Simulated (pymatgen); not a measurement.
# X-ray and neutron powder patterns of Fe₂O₃

Fe₂O₃, monoclinic, space group C2/c (No. 15); a = 8.723 Å, b = 5.036 Å, c = 5.428 Å and β = 122.4°. The two patterns below are simulations from the same structure, for Cu Kα radiation (1.5418 Å) and neutrons of 1.909 Å (without magnetic scattering). The axis Q = 4π sin θ/λ doesn’t depend on the wavelength, so lines of the same planes stand at the same place.

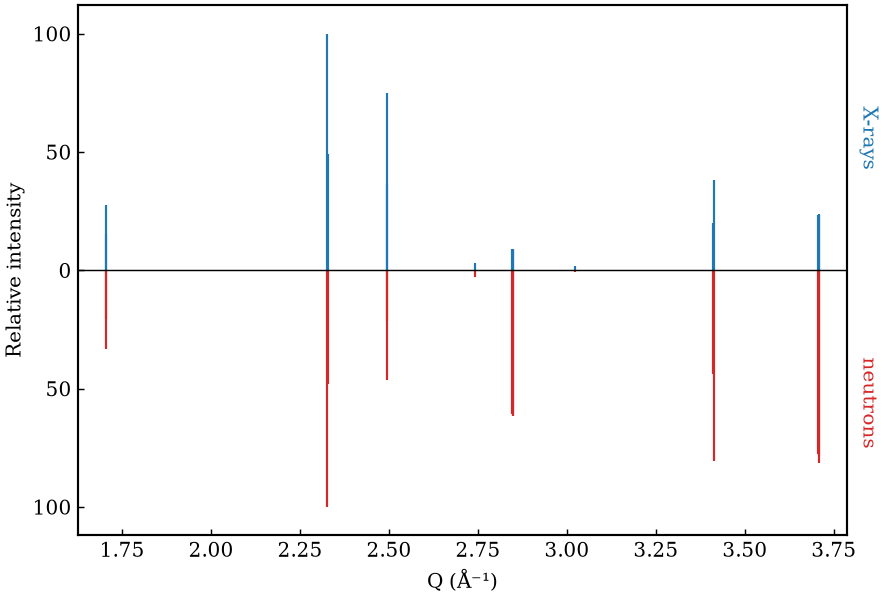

(111), at d = 2.700 Å, is the strongest line with both in the range shown. (022) goes from 24 % with X-rays to 81 % with neutrons. (311̄) goes from 75 % with X-rays to 46 % with neutrons. X-rays scatter from electrons, so Fe with 26 of them outweighs O with 8, and the atoms' scattering falls off towards high Q. Neutrons scatter from nuclei, without such a fall-off, and with scattering lengths that have nothing to do with the number of electrons: 9.4 fm for Fe and 5.8 fm for O. The X-ray pattern was computed with the atoms at rest, the neutron pattern with B factors of 0.9 to 1.5 Å². Both patterns are scaled to their strongest line in the range shown; lines under about 1 % are missing.

Wall times of the underlying runs (pymatgen, Fe2O3), all on 1 thread of Arm Neoverse N1, shared host:

| run | wall time |
| --- | --- |
| X-ray powder pattern | 2.3 s |
| neutron powder pattern | 2.3 s |
